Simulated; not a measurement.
# Where Bi_Na puts its levels in the gap of Na3BrO (Pm-3m), part 2 of 2

Wanted: the transition levels of a substitutional impurity in Na3BrO (Pm-3m), from a cell of 60 host atoms with 1 Na taken out and 1 Bi put in.

Place-levels on PBEsol runs: charge-transition levels and formation energies with image-charge correction and potential alignment at the atomic sites.

So far. Step 3 (Levels against the band edges, PBEsol): Under PBEsol the gap is 1.94 eV, (+2/+1) 0.74, (+1/0) 1.11 eV.

**4. The same at the relaxations' own k-points**

The relaxations' own energies give the levels at their sampling, for comparison.

File levels.relax_mesh.yaml:

```yaml
host:
  run: host.relax.run
  levels_from: { run: edges.relax.run }
states: [q0.relax.run, qp1_M1.relax.run, qp2.relax.run, q0_M2.relax.run]
chemical_potentials:
  Na:
    energy: -1475.868162
    dataset: "<sha256 of the dataset>"
  Bi:
    energy: -12242.003205
    dataset: "<sha256 of the dataset>"
```

Run with:

```
$ dft place-levels levels.relax_mesh.yaml -- --threads 4 --pin off --max-ram 7536MiB
```

Numbers of over 12 decimals in the logs are rounded to 6 here.

What it wrote:

```text
(+2/+1) 0.743 eV above the valence edge, 1.194 eV under the conduction edge
(+1/0) 1.115 eV above the valence edge, 0.822 eV under the conduction edge
formation energy of charge +2: +1.004 eV with the Fermi level at the valence edge
formation energy of charge +1: +1.748 eV with the Fermi level at the valence edge
formation energy of charge 0: +2.863 eV with the Fermi level at the valence edge
  edges by pbesol of host.levels_from (edges.relax.run), its mesh sampled to repeats of 27.25 Å (the valence edge +0.060 eV and the conduction edge -0.841 eV from those of the host's own run), gap 1.938 eV; the host is sampled to repeats of 13.63 Å
[... the lines on each state left out ...]
```

The job ended after 0.16 s (4 threads of Arm Neoverse V1, shared host).

Levels between neighbouring charges, in eV above the valence top:

```tsv
	gap (eV)	(+2/+1)	(+1/0)
one point at (¼, ¼, ¼)	1.94	0.74	1.12
a 2×2×2 shifted mesh	1.94	0.74	1.11
```

Going from one point at (¼, ¼, ¼) to a 2×2×2 shifted mesh moves the levels that carry no band-filling term by up to 0.00 eV and formation energies against the elements by up to 0.01 eV.

**5. Levels against the band edges, r2SCAN**

r2SCAN on the same structure is run to see how far the result rests on the functional, though not on the errors that semilocal functionals share; the sampling changes too, to one point at (¼, ¼, ¼), so differences hold both changes.

File qp1_M1.r2scan/input.yaml:

```yaml
crystal:
  checkpoint: "../qp1_M1.relax.run"
  host: checkpoint
total_charge: 1
basis:
  ecutwfc: 500
  xc_grid: 2
hamiltonian:
  xc: r2scan
kpoints:
  mp_grid: { grid: [1, 1, 1], shift: [0.25, 0.25, 0.25] }
magnetization:
  spin_polarized: true
  initial_magnetization: 1
  spin_locking: { lock_magnetization: hard }
scf:
  occupations: { method: fermi_dirac, width: 0.01 }
  max_iter: 100
output:
  forces: true
  eigenvalues: true
  charged_corrections:
    epsilon: 3.26
    static_epsilon: 9.4
    defect_position: [0.666667, 0.416667, 0.5]
  eigenstates: { localisation: true }
  populations: true
  efg: {}
checkpoint:
  write: "../qp1_M1.r2scan.run"
  compress: false
  write_wavefunctions: false
  write_every: 100000
```

The job ended after 2.3 min (4 threads; peak memory 4.5 GiB; 9 min of CPU time).

File levels.r2scan.yaml:

```yaml
host:
  run: host.r2scan.run
  levels_from: { run: edges.r2scan.run }
states: [q0.r2scan.run, qp1_M1.r2scan.run, qp2.r2scan.run, q0_M2.r2scan.run]
geometry_from:
  q0.r2scan.run: q0.relax.run
  qp1_M1.r2scan.run: qp1_M1.relax.run
  qp2.r2scan.run: qp2.relax.run
  q0_M2.r2scan.run: q0_M2.relax.run
chemical_potentials:
  Na:
    energy: -1488.613462
    dataset: "<sha256 of the dataset>"
  Bi:
    energy: -12411.057989
    dataset: "<sha256 of the dataset>"
```

Run with:

```
$ dft place-levels levels.r2scan.yaml -- --threads 4 --pin off --max-ram 7536MiB
```

What it wrote:

```text
(+2/+1) 0.616 eV above the valence edge, 1.983 eV under the conduction edge
(+1/0) 0.991 eV above the valence edge, 1.608 eV under the conduction edge
formation energy of charge +2: +1.417 eV with the Fermi level at the valence edge
formation energy of charge +1: +2.033 eV with the Fermi level at the valence edge
formation energy of charge 0: +3.024 eV with the Fermi level at the valence edge
  edges by r2scan of host.levels_from (edges.r2scan.run), its mesh sampled to repeats of 27.25 Å (the valence edge +0.056 eV and the conduction edge -0.802 eV from those of the host's own run), gap 2.599 eV; the host is sampled to repeats of 13.63 Å
[... the lines on each state left out ...]
```

It took 0.27 s on 4 threads.

Under r2SCAN the gap is 2.60 eV, (+2/+1) 0.62, (+1/0) 0.99 eV.

**6. A changed set-up**

A choice is tested by changing it alone.

levels.try0.yaml is levels.point.yaml with these lines changed:

```diff
-epsilon: 3.26
-static_epsilon: 9.4
+epsilon: 4.34
+static_epsilon: 12.5
```

Run with:

```
$ dft place-levels levels.try0.yaml -- --threads 4 --pin off --max-ram 7536MiB
```

What it wrote:

```text
(+2/+1) 0.846 eV above the valence edge, 1.092 eV under the conduction edge
(+1/0) 1.148 eV above the valence edge, 0.789 eV under the conduction edge
formation energy of charge +2: +0.860 eV with the Fermi level at the valence edge
formation energy of charge +1: +1.706 eV with the Fermi level at the valence edge
formation energy of charge 0: +2.854 eV with the Fermi level at the valence edge
vertical +1 to 0: no energy, since no alignment is typed
vertical +2 to 0: no energy, since no alignment is typed
[...]
[... the lines on each state left out ...]
```

It took 0.4 s on 4 threads of Arm Neoverse V1, shared host.

The change: dielectric constants a third too high.

Levels in eV above the valence top; the changed ones are not the defect's:

```tsv
	gap (eV)	(+2/+1)	(+1/0)
changed	1.94	0.85	1.15
as set up	1.94	0.74	1.11
```

The largest shift is 0.10 eV.

**7. Side by side**

Levels between neighbouring charges, in eV above each run's own valence top:

```tsv
	gap (eV)	(+2/+1)	(+1/0)	CPU time a state at this stage (restarts are quicker than cold starts)
PBEsol, 2×2×2 shifted mesh	1.94	0.74	1.11	11 min
r2SCAN on PBEsol structures, (¼, ¼, ¼)	2.60	0.62	0.99	6.3 min
```

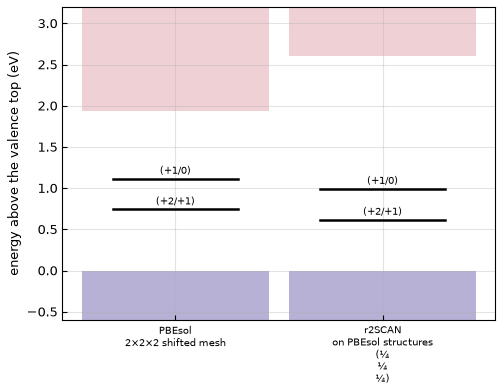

Levels between stable charges at each rung, each against its own band edges (shaded).

**8. Results**

- gap of the host: 1.94 eV (PBEsol)
- level (plus 2/plus 1): 0.74 eV above the valence top
- level (plus 1/0): 1.11 eV above the valence top
- lowest of the charges placed, just above the valence top (0.02 eV): +2
- lowest of the charges placed, just below the conduction bottom (0.02 eV): 0
- lowest formation energy at mid-gap of the charges run, elemental references: 2.71 eV

**Reading.** Of the charges placed (0, +1 and +2), the lowest changes at 0.74 eV (+2/+1) and 1.11 eV (+1/0) above the valence top, in a gap of 1.94 eV. (+2/+1) lies nearer to a band edge than the share of the finite-size correction in it (0.87 eV), and that correction holds for a localised charge alone. Charges above +2 and below 0 were not placed, so these runs say nothing of levels that involve them. States placed: +2 at 0 μB; +1 at 1 μB; 0 at 2 μB and 0 μB. Other spin states or structures, where not listed, weren't placed. Bi is taken at its element; compounds, which aren't counted here, bound the chemical potentials and would shift these formation energies. Going from one point at (¼, ¼, ¼) to a 2×2×2 shifted mesh moves the levels that carry no band-filling term by up to 0.00 eV and formation energies against the elements by up to 0.01 eV. The program doubts the alignment of potentials for at least one state, a sign that the cell is small. Limits: PBEsol makes the gap too small and tends to spread out bound carriers; where a gas molecule sets a chemical potential or the host's formation energy, its binding is uncorrected; spin–orbit coupling, which can matter with heavy atoms, is left out.

[Logs are printed without paths, hosts, clocks, repeated set-up lines and the standing remarks that a program may print on its own settings, such as how far it seeks lower states.]

[Hosts, paths, dates, database ids (printed as entryN), source tags and the programs' standing remarks are cut or masked in the printed files.]

[Where a table of states has a column of steps, it counts the stored structures, which are thinned; the runs took as many ionic steps or more.]

[A defect's name tells the site on which it was built; relaxed atoms can leave that site.]

[For some hosts the program warned that the k-mesh of the response run may be too coarse for force constants and the static dielectric constant; such warnings are not shown here.]
